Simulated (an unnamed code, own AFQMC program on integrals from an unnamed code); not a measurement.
# AlGaGe (singlet): quantum Monte Carlo beside coupled cluster, cc-pVDZ

How near does AFQMC come to the top of the ladder for AlGaGe (singlet)?

Computed with the unnamed code, Gaussian basis, and an in-house AFQMC program on its integrals; all values are calculated. Level: cc-pVDZ, frozen cores.

To be run: PBE (unrestricted); r2SCAN (unrestricted); PBE0 (unrestricted); B3LYP (unrestricted); wB97M-V (unrestricted); B2PLYP (unrestricted); CCSD(T) on RHF; CCSDT(Q) on RHF; CCSD(T) on RHF; CCSD(T) on RHF; PBE (unrestricted); r2SCAN (unrestricted); PBE0 (unrestricted); B3LYP (unrestricted); wB97M-V (unrestricted); B2PLYP (unrestricted); Phaseless AFQMC, CISD trial on RHF; Phaseless AFQMC, single-determinant trial on RHF; Free-projection AFQMC, CISD trial on RHF; UHF; CCSD(T) on UHF; Phaseless AFQMC, CISD trial on UHF; Phaseless AFQMC, single-determinant trial on UHF; Free-projection AFQMC, CISD trial on UHF.

3 further runs of the same task are left out: 3 that didn't finish.

## Step 1: The system

The geometry is a PBE0/def2-TZVP stationary point (not a proven minimum). No spin-orbit coupling is included. The filled d shell of Ge, Ga may be among the frozen orbitals whatever the setting's name suggests; the logs give the count.

3 atoms, charge 0, spin multiplicity 1.

Atoms are counted from 1 here; the program's logs count them from 0.

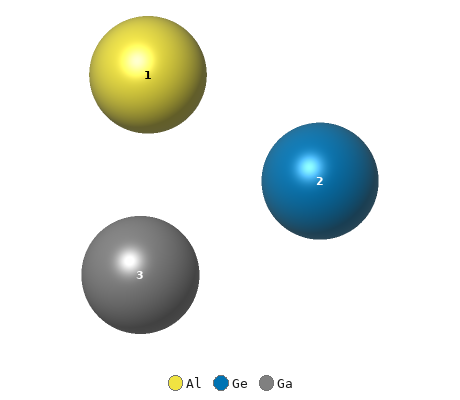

The structure; aluminium yellow, germanium blue, gallium grey; atoms are numbered from 1 in the order of the file.

## Step 2: PBE (unrestricted)

Input file in.yaml:

```yaml
crystal:
  periodic: [false, false, false]
  atoms:
    - {symbol: Al, position_ang: [0.000000, -1.774061, -0.079238]}
    - {symbol: Ge, position_ang: [0.000000, 0.310737, 1.218733]}
    - {symbol: Ga, position_ang: [0.000000, 0.362792, -1.239057]}
basis:
  gaussian: {orbitals: cc-pVDZ}
magnetization: {spin_polarized: true, initial_magnetization: 0}
hamiltonian: {xc: {name: PBE}}
output: {orbitals: {seedname: orbitals}}
```

On the command line:

```bash
> dft run in.yaml --threads 1 --pin off --events-out ev --progress --plain --max-ram 1843MiB
```

Output, shortened:

```text
Functional definition: PBE
  name "PBE"
  cite "Perdew, Burke & Ernzerhof, Phys. Rev. Lett. 77, 3865 (1996) doi:10.1103/PhysRevLett.77.3865"
  parent pbe
[...]
835 factors; integrals over basis functions are off by at most 6.4e-4 eV
[...]
mean field -115470.20687905 eV, -4243.4518342879 hartree, gradient 2.3e-5 eV, S^2 0.609056; 14 other end points of the search recorded, 0 dependent functions left out
reference -115470.20690815 eV, -4243.4518353573 hartree; 38, 38 occupied and 34, 34 virtual orbitals, 835 factors
Total energy: -115470.20690815 eV, -4243.4518353573 hartree
```

Run time: 16 s. Hardware: 1 thread of Intel Xeon 6975P-C (Granite Rapids), shared host.

From the report: ⟨S²⟩ of the determinant 0.609 (pure singlet: 0.00). The determinant is far from a pure spin state, so its energy mixes those of several spin states (harmless only where they are near-degenerate, as at dissociation).

## Step 3: r2SCAN (unrestricted)

Changes to in.yaml since step 2:

```diff
@@ -9,3 +9,2 @@
 magnetization: {spin_polarized: true, initial_magnetization: 0}
-hamiltonian: {xc: {name: PBE}}
-output: {orbitals: {seedname: orbitals}}
+hamiltonian: {xc: {name: r2SCAN}}
```

Launched as before.

Output, shortened:

```text
Functional definition: r2SCAN
  name "r2SCAN"
  cite "Furness, Kaplan, Ning, Perdew & Sun, J. Phys. Chem. Lett. 11, 8208 (2020) doi:10.1021/acs.jpclett.0c02405"
  cite "Furness, Kaplan, Ning, Perdew & Sun, J. Phys. Chem. Lett. 11, 9248 (2020) doi:10.1021/acs.jpclett.0c03077"
  parent r2scan
[...]
835 factors; integrals over basis functions are off by at most 6.4e-4 eV
[...]
mean field -115488.68863965 eV, -4244.1310264623 hartree, gradient 6.1e-6 eV, S^2 0.811947; 16 other end points of the search recorded, 0 dependent functions left out
reference -115488.68865209 eV, -4244.1310269197 hartree; 38, 38 occupied and 34, 34 virtual orbitals, 835 factors
Total energy: -115488.68865209 eV, -4244.1310269197 hartree
```

Wall time 45 s (1 thread of Intel Xeon 6975P-C (Granite Rapids), shared host).

From the report: ⟨S²⟩ of the determinant 0.812 (pure singlet: 0.00). The determinant is far from a pure spin state, so its energy mixes those of several spin states (harmless only where they are near-degenerate, as at dissociation).

## Step 4: PBE0 (unrestricted)

Changes to in.yaml since step 3:

```diff
@@ -9,2 +9,3 @@
 magnetization: {spin_polarized: true, initial_magnetization: 0}
-hamiltonian: {xc: {name: r2SCAN}}
+hamiltonian: {xc: {name: PBE0}}
+output: {orbitals: {seedname: orbitals}}
```

Same command.

Output, shortened:

```text
Functional definition: PBE0
  name "PBE0"
  cite "Adamo & Barone, J. Chem. Phys. 110, 6158 (1999) doi:10.1063/1.478522"
  cite "Perdew, Burke & Ernzerhof, Phys. Rev. Lett. 77, 3865 (1996) doi:10.1103/PhysRevLett.77.3865"
  parent pbe
[...]
835 factors; integrals over basis functions are off by at most 6.4e-4 eV
[...]
mean field -115473.07033858 eV, -4243.5570644847 hartree, gradient 2.2e-5 eV, S^2 0.765239; 10 other end points of the search recorded, 0 dependent functions left out
reference -115473.07036067 eV, -4243.5570652962 hartree; 38, 38 occupied and 34, 34 virtual orbitals, 835 factors
Total energy: -115473.07036067 eV, -4243.5570652962 hartree
```

Run time: 14 s. Hardware: 1 thread of Intel Xeon 6975P-C (Granite Rapids), shared host; peak memory 0.29 GiB.

From the report: ⟨S²⟩ of the determinant 0.765 (pure singlet: 0.00). The determinant is far from a pure spin state, so its energy mixes those of several spin states (harmless only where they are near-degenerate, as at dissociation).

## Step 5: B3LYP (unrestricted)

Changes to in.yaml since step 4:

```diff
@@ -9,3 +9,2 @@
 magnetization: {spin_polarized: true, initial_magnetization: 0}
-hamiltonian: {xc: {name: PBE0}}
-output: {orbitals: {seedname: orbitals}}
+hamiltonian: {xc: {name: B3LYP}}
```

The command is unchanged.

Output, shortened:

```text
Functional definition: B3LYP
  name "B3LYP"
  cite "Stephens, Devlin, Chabalowski & Frisch, J. Phys. Chem. 98, 11623 (1994) doi:10.1021/j100096a001"
  cite "Becke, Phys. Rev. A 38, 3098 (1988) doi:10.1103/PhysRevA.38.3098"
  cite "Lee, Yang & Parr, Phys. Rev. B 37, 785 (1988) doi:10.1103/PhysRevB.37.785"
  cite "Vosko, Wilk & Nusair, Can. J. Phys. 58, 1200 (1980) doi:10.1139/p80-159"
[...]
835 factors; integrals over basis functions are off by at most 6.4e-4 eV
[...]
mean field -115493.18929575 eV, -4244.2964225233 hartree, gradient 2.6e-5 eV, S^2 0.633972; 8 other end points of the search recorded, 0 dependent functions left out
reference -115493.18948924 eV, -4244.2964296340 hartree; 38, 38 occupied and 34, 34 virtual orbitals, 835 factors
Total energy: -115493.18948924 eV, -4244.2964296340 hartree
```

It took 12 s on 1 thread of Intel Xeon 6975P-C (Granite Rapids), shared host; peak memory 0.29 GiB.

From the report: ⟨S²⟩ of the determinant 0.634 (pure singlet: 0.00). The determinant is far from a pure spin state, so its energy mixes those of several spin states (harmless only where they are near-degenerate, as at dissociation).

## Step 6: wB97M-V (unrestricted)

Changes to in.yaml since step 5:

```diff
@@ -9,2 +9,3 @@
 magnetization: {spin_polarized: true, initial_magnetization: 0}
-hamiltonian: {xc: {name: B3LYP}}
+hamiltonian: {xc: {name: wB97M-V}}
+output: {orbitals: {seedname: orbitals}}
```

Same command.

Output, shortened:

```text
Functional definition: wB97M-V
  name "wB97M-V"
  cite "Mardirossian & Head-Gordon, J. Chem. Phys. 144, 214110 (2016) doi:10.1063/1.4952647"
  cite "Becke, J. Chem. Phys. 107, 8554 (1997) doi:10.1063/1.475007"
  cite "Vydrov & Van Voorhis, J. Chem. Phys. 133, 244103 (2010) doi:10.1063/1.3521275"
  # Of w^i u^j: cxij and so on, Table III.
[...]
  gx(w, u) = 1 - cx + cx01*u + cx10*w
[...]
835 factors; integrals over basis functions are off by at most 6.4e-4 eV
225 factors; integrals over basis functions are off by at most 5.1e-6 eV
[...]
mean field -115483.75750425 eV, -4243.9498105788 hartree, gradient 1.6e-5 eV, S^2 0.672770; 8 other end points of the search recorded, 0 dependent functions left out
reference -115483.75753711 eV, -4243.9498117864 hartree; 38, 38 occupied and 34, 34 virtual orbitals, 835 factors
Total energy: -115483.75753711 eV, -4243.9498117864 hartree
```

Wall time 38 s (1 thread of Intel Xeon 6975P-C (Granite Rapids), shared host); peak memory 0.46 GiB.

From the report: ⟨S²⟩ of the determinant 0.673 (pure singlet: 0.00). The determinant is far from a pure spin state, so its energy mixes those of several spin states (harmless only where they are near-degenerate, as at dissociation).

## Step 7: B2PLYP (unrestricted)

Changes to in.yaml since step 6:

```diff
@@ -9,3 +9,3 @@
 magnetization: {spin_polarized: true, initial_magnetization: 0}
-hamiltonian: {xc: {name: wB97M-V}}
-output: {orbitals: {seedname: orbitals}}
+hamiltonian: {xc: {name: B2PLYP}}
+correlation: {electrons: outside_noble_gas}
```

Same command.

Output, shortened:

```text
Functional definition: B2PLYP
  name "B2PLYP"
  cite "Grimme, J. Chem. Phys. 124, 034108 (2006) doi:10.1063/1.2148954"
  cite "Becke, Phys. Rev. A 38, 3098 (1988) doi:10.1103/PhysRevA.38.3098"
  cite "Lee, Yang & Parr, Phys. Rev. B 37, 785 (1988) doi:10.1103/PhysRevB.37.785"
[...]
835 factors; integrals over basis functions are off by at most 6.4e-4 eV
[...]
mean field -115462.39951507 eV, -4243.1649189535 hartree, gradient 2.9e-6 eV, S^2 0.847817; 11 other end points of the search recorded, 0 dependent functions left out
33 core orbitals not correlated: weight in the atoms' cores, before any rotation towards them, 0.999 or more for the frozen orbitals, at most 0.001 for the correlated occupied ones
reference -115462.39963813 eV, -4243.1649234758 hartree; 5, 5 occupied and 34, 34 virtual orbitals, 835 factors
second order -6.48403239 eV of doubles, -0.00000000 eV of singles
Total energy: -115464.15032687 eV, -4243.2292601005 hartree
```

It took 19 s on 1 thread of Intel Xeon 6975P-C (Granite Rapids), shared host; peak memory 0.29 GiB.

From the report: ⟨S²⟩ of the determinant 0.848 (pure singlet: 0.00). The determinant is far from a pure spin state, so its energy mixes those of several spin states (harmless only where they are near-degenerate, as at dissociation).

## Step 8: CCSD(T) on RHF

Changes to in.yaml since step 7:

```diff
@@ -8,4 +8,3 @@
   gaussian: {orbitals: cc-pVDZ}
-magnetization: {spin_polarized: true, initial_magnetization: 0}
-hamiltonian: {xc: {name: B2PLYP}}
-correlation: {electrons: outside_noble_gas}
+magnetization: {spin_polarized: false}
+correlation: {method: ccsd_t, electrons: outside_noble_gas, hamiltonian_folder: ham}
```

Launched as before.

Output, shortened:

```text
Functional definition: HF
  name "HF"
  cite "Fock, Z. Phys. 61, 126 (1930) doi:10.1007/BF01340294"
  parent pbe
[...]
835 factors; integrals over basis functions are off by at most 6.4e-4 eV
[...]
mean field -115387.09784568 eV, -4240.3976336446 hartree, gradient 2.5e-6 eV, S^2 0.000000; 9 other end points of the search recorded, 0 dependent functions left out; unrestricted orbitals would lower it
[...]
reference -115387.09784568 eV, -4240.3976336446 hartree; 5, 5 occupied and 34, 34 virtual orbitals, 835 factors
second order -5.44039081 eV of doubles, -0.00000000 eV of singles
cycle   1  -6.12922995 eV  change    5.7e-4 eV  update   4.9e-3
[...]
cycle   9  -6.13260178 eV  change    4.1e-6 eV  update   9.8e-6
perturbative correction -0.50017386 eV, -0.0183810503 hartree
Total energy: -115393.73062131 eV, -4240.6413836534 hartree
```

Run time: 8.5 s. Hardware: 1 thread of Intel Xeon 6975P-C (Granite Rapids), shared host.

From the report: correlation -6.6328 eV; T1 0.040; largest double amplitude 0.16.

This run also writes the integrals to the folder ham.

## Step 9: CCSDT(Q) on RHF

Changes to in.yaml since step 8:

```diff
@@ -9,2 +9,2 @@
 magnetization: {spin_polarized: false}
-correlation: {method: ccsd_t, electrons: outside_noble_gas, hamiltonian_folder: ham}
+correlation: {method: ccsdt_q, electrons: outside_noble_gas}
```

Launched as before.

Output, shortened:

```text
Functional definition: HF
  name "HF"
  cite "Fock, Z. Phys. 61, 126 (1930) doi:10.1007/BF01340294"
  parent pbe
[...]
1435 factors; integrals over basis functions are off by at most 1.3e-7 eV
[...]
mean field -115387.09793869 eV, -4240.3976370626 hartree, gradient 1.9e-6 eV, S^2 0.000000; 9 other end points of the search recorded, 0 dependent functions left out; unrestricted orbitals would lower it
[...]
reference -115387.09793869 eV, -4240.3976370626 hartree; 5, 5 occupied and 34, 34 virtual orbitals, 1435 factors
second order -5.44041154 eV of doubles, -0.00000000 eV of singles
cycle   1  -5.71537607 eV  change   -2.7e-1 eV  update   1.5e-1
[...]
cycle  23  -6.67175402 eV  change    2.3e-7 eV  update   7.0e-7
perturbative correction -0.07852276 eV, -0.0028856583 hartree
Total energy: -115393.84821547 eV, -4240.6457051589 hartree
```

Wall time 16 s (1 thread of Intel Xeon 6975P-C (Granite Rapids), shared host); peak memory 0.27 GiB.

From the report: correlation -6.7503 eV; T1 0.046; largest double amplitude 0.25.

## Step 10: CCSD(T) on RHF

Changes to in.yaml since step 9:

```diff
@@ -7,4 +7,4 @@
 basis:
-  gaussian: {orbitals: cc-pVDZ}
+  gaussian: {orbitals: def2-TZVPP}
 magnetization: {spin_polarized: false}
-correlation: {method: ccsdt_q, electrons: outside_noble_gas}
+correlation: {method: ccsd_t, electrons: outside_noble_gas}
```

Launched as before.

Output, shortened:

```text
Functional definition: HF
  name "HF"
  cite "Fock, Z. Phys. 61, 126 (1930) doi:10.1007/BF01340294"
  parent pbe
[...]
912 factors; integrals over basis functions are off by at most 1.2e-3 eV
[...]
mean field -115388.90638617 eV, -4240.4640962820 hartree, gradient 4.2e-6 eV, S^2 0.000000; 8 other end points of the search recorded, 0 dependent functions left out; unrestricted orbitals would lower it
[...]
reference -115388.90638617 eV, -4240.4640962820 hartree; 5, 5 occupied and 100, 100 virtual orbitals, 912 factors
second order -6.38252223 eV of doubles, -0.00000000 eV of singles
cycle   1  -6.90109986 eV  change   -2.1e-1 eV  update   2.3e-2
[...]
cycle  12  -6.92421869 eV  change    7.7e-6 eV  update   4.6e-6
perturbative correction -0.63279526 eV, -0.0232547968 hartree
Total energy: -115396.46340012 eV, -4240.7418114224 hartree
```

It took 24 s on 1 thread of Intel Xeon 6975P-C (Granite Rapids), shared host; peak memory 0.49 GiB.

From the report: correlation -7.5570 eV; T1 0.037; largest double amplitude 0.14.

## Step 11: CCSD(T) on RHF

Changes to in.yaml since step 10:

```diff
@@ -7,3 +7,3 @@
 basis:
-  gaussian: {orbitals: def2-TZVPP}
+  gaussian: {orbitals: "def2-QZVPP.json"}
 magnetization: {spin_polarized: false}
```

The command is unchanged.

Output, shortened:

```text
Functional definition: HF
  name "HF"
  cite "Fock, Z. Phys. 61, 126 (1930) doi:10.1007/BF01340294"
  parent pbe
[...]
1630 factors; integrals over basis functions are off by at most 1.1e-3 eV
[...]
mean field -115391.28566747 eV, -4240.5515332569 hartree, gradient 3.4e-6 eV, S^2 0.000000; 5 other end points of the search recorded, 0 dependent functions left out; unrestricted orbitals would lower it
[...]
reference -115391.28566747 eV, -4240.5515332569 hartree; 5, 5 occupied and 210, 210 virtual orbitals, 1630 factors
second order -6.76260268 eV of doubles, -0.00000000 eV of singles
cycle   1  -7.12682471 eV  change   -2.9e-1 eV  update   3.4e-2
[...]
cycle  13  -7.17343141 eV  change   -1.9e-6 eV  update   2.4e-6
perturbative correction -0.67779251 eV, -0.0249084154 hartree
Total energy: -115399.13689139 eV, -4240.8400604144 hartree
```

Wall time 3.2 min (1 thread of Intel Xeon 6975P-C (Granite Rapids), shared host); peak memory 1.5 GiB.

From the report: correlation -7.8512 eV; T1 0.037; largest double amplitude 0.14.

[end of part 1 of 3]
